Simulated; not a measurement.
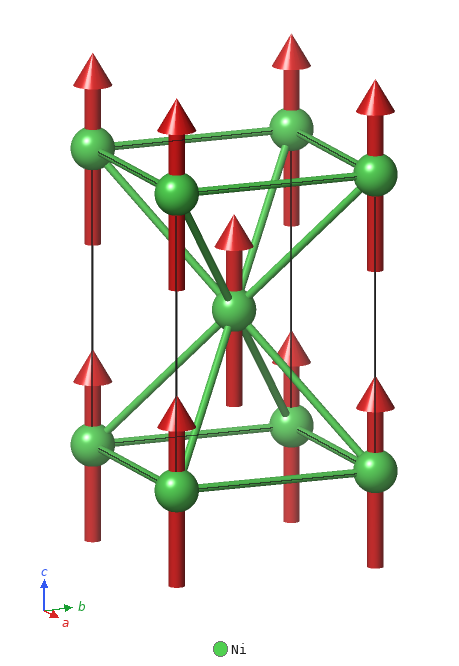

A ball-and-stick rendering, viewed slightly off an axis. One simulation cell is outlined, and atoms on its boundary appear in each equivalent place. Arrows are the site magnetic moments above 0.25 μB; longer means larger, in their computed directions (spin part only); red points roughly along the largest moment (counted as +), blue roughly against it and purple across it.

This is the state reached for Ni. Electronic-structure method: DFT, RPBE, plane waves (420 eV) with PAW, fully relativistic with spin-orbit coupling. Parameters: 12×12×9 k-points, Fermi-Dirac smearing of 0.05 eV, spinor wavefunctions.

> Describe the spin arrangement.

Ferromagnetic (within this cell). Site moments: 2 Ni +0.7 μB. The net spin moment of the whole cell is 1.3 μB.

The cell started as a structure as deposited in the Crystallography Open Database. Earlier steps of the study may have refined or changed the cell and positions. It was the input of a calculation with the program.

The run behind this (2 atoms in its input) took 70 s (wall time) on one thread (processor not recorded). The program was a development build.
